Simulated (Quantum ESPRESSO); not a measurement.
# CrPdO2: parallel and opposed starts, part 2 of 2

Aim: find out which collinear order of CrPdO2 costs least.

Quantum ESPRESSO 7.5; PBE with U = 3.5 eV on Cr d (ortho-atomic projectors); plane waves with GBRV 1.5 PBE potentials, no spin-orbit coupling.

So far. Step 3 (Run 2, typed as antiferro q=(0,1/2,1/2) +−): After 12 cycles the residual stands at 1.1.

### Step 4. Start 3: antiferro q=(0,0,1/2) +−

The cell is doubled to 8 atoms to hold this order.

Contents of pw.in:

```
&CONTROL
  calculation = 'scf'
  prefix = 'pwscf'
  outdir = './tmp'
  pseudo_dir = './pseudo'
  disk_io = 'nowf'
/
&SYSTEM
  ibrav = 0
  celldm(1) = 8
  nat = 8
  ntyp = 4
  ecutwfc = 40
  ecutrho = 280
  nbnd = 55
  occupations = 'smearing'
  smearing = 'fd'
  degauss = 0.00367493
  nspin = 2
  starting_magnetization(1) = 0.2143
  starting_magnetization(2) = -0.2143
  starting_magnetization(3) = 0
  starting_magnetization(4) = 0
/
&ELECTRONS
  conv_thr = 1.6d-08
  electron_maxstep = 150
  mixing_beta = 0.3
/
ATOMIC_SPECIES
Cr1    51.9961 cr_pbe_v1.5.uspp.F.UPF
Cr2    51.9961 cr_pbe_v1.5.uspp.F.UPF
Pd    106.4200 pd_pbe_v1.4.uspp.F.UPF
O      15.9990 o_pbe_v1.2.uspp.F.UPF
CELL_PARAMETERS alat
   0.3477229035402    0.2007579119502    1.4218766217815
  -0.3477229035402    0.2007579119502    1.4218766217815
   0.0000000000000   -0.8030316478479    2.8437532435629
ATOMIC_POSITIONS crystal
Cr1     0.5000000000    0.5000000000    0.2500000000
Cr2     0.5000000000    0.5000000000    0.7500000000
Pd      0.0000000000    0.0000000000    0.0000000000
Pd      0.0000000000    0.0000000000    0.5000000000
O       0.8886740900    0.8886740900    0.4443370450
O       0.8886740900    0.8886740900    0.9443370450
O       0.1113259100    0.1113259100    0.0556629550
O       0.1113259100    0.1113259100    0.5556629550
K_POINTS automatic
10 10 5 0 0 0
HUBBARD {ortho-atomic}
U Cr1-3d 3.5000
U Cr2-3d 3.5000
```

Command:

```console
$ OMP_NUM_THREADS=1 mpirun -n 4 pw.x -nk 4 -in pw.in > pw.out
```

The program printed:

```text
     [... lines left out ...]
Program PWSCF v.7.5 starts
     [... lines left out ...]
     number of atoms/cell      =            8
     [... lines left out ...]
     number of electrons       =        84.00
     number of Kohn-Sham states=           55
     kinetic-energy cutoff     =      40.0000  Ry
     charge density cutoff     =     280.0000  Ry
     scf convergence threshold =      1.6E-08
     [... lines left out ...]
      4 Sym. Ops., with inversion, found ( 2 have fractional translation)
     [... lines left out ...]
     number of k points=   141  Fermi-Dirac smearing, width (Ry)=  0.0037
     [... lines left out ...]
     iteration # 23     ecut=    40.00 Ry     beta= 0.30
     [... lines left out ...]
     Magnetic moment per site  (integrated on atomic sphere of radius R)
     atom   1 (R=0.192)  charge= 10.8813  magn=  2.4410
     atom   2 (R=0.192)  charge= 10.8813  magn= -2.4409
     atom   3 (R=0.196)  charge= 11.9992  magn= -0.0002
     atom   4 (R=0.196)  charge= 11.9992  magn= -0.0002
     atom   5 (R=0.192)  charge=  5.5020  magn= -0.0106
     atom   6 (R=0.192)  charge=  5.5020  magn=  0.0106
     atom   7 (R=0.192)  charge=  5.5020  magn= -0.0106
     atom   8 (R=0.192)  charge=  5.5020  magn=  0.0106
     [... lines left out ...]
     Tr[ns(  1)] (up, down, total) =   3.56883  0.58760  4.15642
     [... lines left out ...]
     Tr[ns(  2)] (up, down, total) =   0.58763  3.56880  4.15643
     [... lines left out ...]
     the Fermi energy is    13.2454 ev
!    total energy              =    -877.53198070 Ry
     estimated scf accuracy    <          8.3E-09 Ry
     smearing contrib. (-TS)   =      -0.00167871 Ry
     [... lines left out ...]
     total magnetization       =    -0.00 Bohr mag/cell
     absolute magnetization    =     6.24 Bohr mag/cell
     convergence has been achieved in  23 iterations
```

Wall time 15 min (4 MPI ranks of AMD EPYC 7R43, shared host); peak memory 1.7 GiB; 59 min of CPU time.

Spin moment in the atom's sphere by atom:

```csv
atom,spin moment in the atom's sphere (μB)
Cr1,2.44
Cr2,-2.44
Pd3,0.00
Pd4,0.00
O5,-0.01
O6,0.01
O7,-0.01
O8,0.01
```

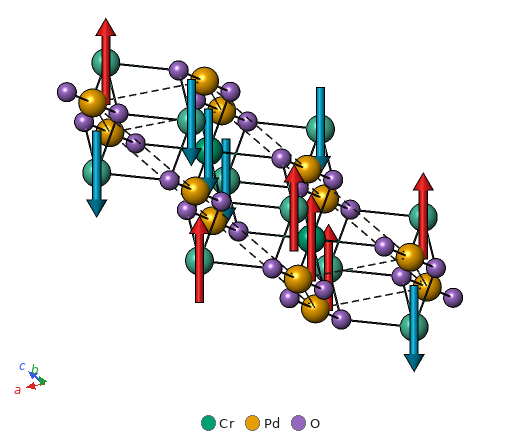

Spin moment in the atom's sphere as arrows, the longest 2.44 μB. Up and down stand for the sign. Arrows give size and sign along the axis of quantisation, drawn up and down the page. The two directions have two colours. Some periodic images of atoms are drawn too.

Numbers from this step:

```yaml
smearing_term_ts: 0.02284 eV
magnetization: 0 μB
absolute_magnetization: 6.237 μB
final_state: antiferromagnetic
```

### Step 5. Run 4, typed as antiferro q=(1/2,1/2,1/2) +−

The cell is doubled to 8 atoms to hold this order.

Contents of pw.in:

```
&CONTROL
  calculation = 'scf'
  prefix = 'pwscf'
  outdir = './tmp'
  pseudo_dir = './pseudo'
  disk_io = 'nowf'
/
&SYSTEM
  ibrav = 0
  celldm(1) = 8
  nat = 8
  ntyp = 4
  ecutwfc = 40
  ecutrho = 280
  nbnd = 55
  occupations = 'smearing'
  smearing = 'fd'
  degauss = 0.00367493
  nspin = 2
  starting_magnetization(1) = 0.2143
  starting_magnetization(2) = -0.2143
  starting_magnetization(3) = 0
  starting_magnetization(4) = 0
/
&ELECTRONS
  conv_thr = 1.6d-08
  electron_maxstep = 150
  mixing_beta = 0.3
/
ATOMIC_SPECIES
Cr1    51.9961 cr_pbe_v1.5.uspp.F.UPF
Cr2    51.9961 cr_pbe_v1.5.uspp.F.UPF
Pd    106.4200 pd_pbe_v1.4.uspp.F.UPF
O      15.9990 o_pbe_v1.2.uspp.F.UPF
CELL_PARAMETERS alat
   0.6954458070804    0.4015158239003    2.8437532435629
   0.0000000000000    0.4015158239003    2.8437532435629
   0.3477229035402   -0.2007579119738    2.8437532435629
ATOMIC_POSITIONS crystal
Cr1     0.7500000000    0.5000000000    0.5000000000
Cr2     0.2500000000    0.5000000000    0.5000000000
Pd      0.0000000000    0.0000000000    0.0000000000
Pd      0.5000000000    0.0000000000    0.0000000000
O       0.5556629550    0.8886740900    0.8886740900
O       0.0556629550    0.8886740900    0.8886740900
O       0.9443370450    0.1113259100    0.1113259100
O       0.4443370450    0.1113259100    0.1113259100
K_POINTS automatic
5 10 10 0 0 0
HUBBARD {ortho-atomic}
U Cr1-3d 3.5000
U Cr2-3d 3.5000
```

The program printed:

```text
     [... lines left out ...]
Program PWSCF v.7.5 starts
     [... lines left out ...]
     number of atoms/cell      =            8
     [... lines left out ...]
     number of electrons       =        84.00
     number of Kohn-Sham states=           55
     kinetic-energy cutoff     =      40.0000  Ry
     charge density cutoff     =     280.0000  Ry
     scf convergence threshold =      1.6E-08
     [... lines left out ...]
     12 Sym. Ops., with inversion, found ( 6 have fractional translation)
     [... lines left out ...]
     number of k points=    58  Fermi-Dirac smearing, width (Ry)=  0.0037
     [... lines left out ...]
     iteration # 14     ecut=    40.00 Ry     beta= 0.30
     [... lines left out ...]
[key lines of the parts left out:]
total energy              =    -877.53072172 Ry
total magnetization       =    -0.01 Bohr mag/cell
```

Run time: 17 min. Hardware: 4 MPI ranks; peak memory 3 GiB.

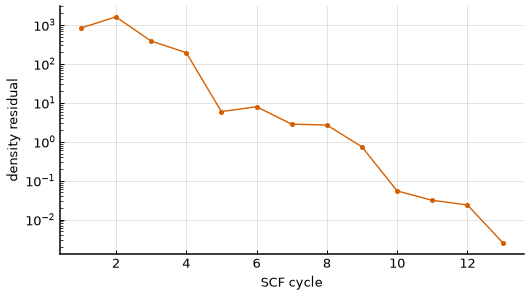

Residual by cycle in this run.

The run was cut off at its time limit.

After 13 cycles the residual stands at 0.0026.

### Step 6. Energies of the orders

An order is kept where moments of 0.15 μB or more survive with the typed signs; meshes match where a doubled cell samples the same k points as the first cell.

Orders:

```csv
start,final state,typed order kept,energy over the lowest (meV a seeded atom),largest site moment (μB),net moment (μB a cell of the first run),mesh matched,CPU time (s)
ferro +,ferromagnetic,yes,6.004,2.471,2.878,yes,778.4
"antiferro q=(0,0,1/2) +-",antiferromagnetic,yes,0,2.441,0,yes,3552
```

### Step 7. Occupations of the corrected shells in the lowest state

Occupations of the Hubbard shells:

```csv
block,type,shell,spin,electrons,occupation numbers
1,Cr1,3d,up,3.569,0.303 0.316 0.982 0.983 0.985
1,Cr1,3d,down,0.5876,0.048 0.059 0.060 0.207 0.214
2,Cr2,3d,up,0.5876,0.048 0.059 0.060 0.207 0.214
2,Cr2,3d,down,3.569,0.303 0.316 0.982 0.983 0.985
```

### Step 8. Outcome

| Quantity | Value |
| --- | --- |
| lowest state found | antiferromagnetic (from antiferro q=(0,0,1/2) +-) |
| largest site moment | 2.44 μB |
| next state with moments | ferromagnetic, 6.00 meV a seeded atom higher |

**Reading.** The smearing terms TS of the orders run from 9.2 to 11 meV a seeded atom, so the differences would change at a smaller width: an order with a larger TS is lowered more by the smearing. This is the lowest of 2 collinear or spinless starts, no proof of the ground state. 2 further starts did not converge. A computed site moment is spin alone and hangs on the region that is counted: the program's spheres do not touch and miss the tail of the moment. Measured moments hold any orbital part as well, and belong to the order of the sample, which need not be the order of this run. The smearing term is large for its width, so states at the Fermi level are partly filled: at this level the cell is a metal or has a gap of a few widths at most.

Computed beside measured:

| quantity | measured | in the sphere | projected shell |
| --- | --- | --- | --- |
| moment (Cr) (μB) | 2.2 | 2.44 (+11.0 %) | 2.98 (+35.5 %) |

Measured values from arxiv:1403.2804 (2014).

Verdict: For the moment, of the levels listed nearest comes in the sphere (+11.0 %) and farthest projected shell (+35.5 %). No cell relaxation is part of this session.

[Logs and program files are shortened in this print: banners, set-up blocks, solver, clock and traceback lines can be left out without a mark of their own.]

[Logs are printed without paths, hosts, clocks, repeated set-up lines and the standing remarks that a program may print on its own settings, such as how far it seeks lower states.]

[Hosts, paths, dates, database ids (printed as entryN), source tags and the programs' standing remarks are cut or masked in the printed files.]

[Where a cell is said to come from a database of computed structures, the database is the Materials Project.]
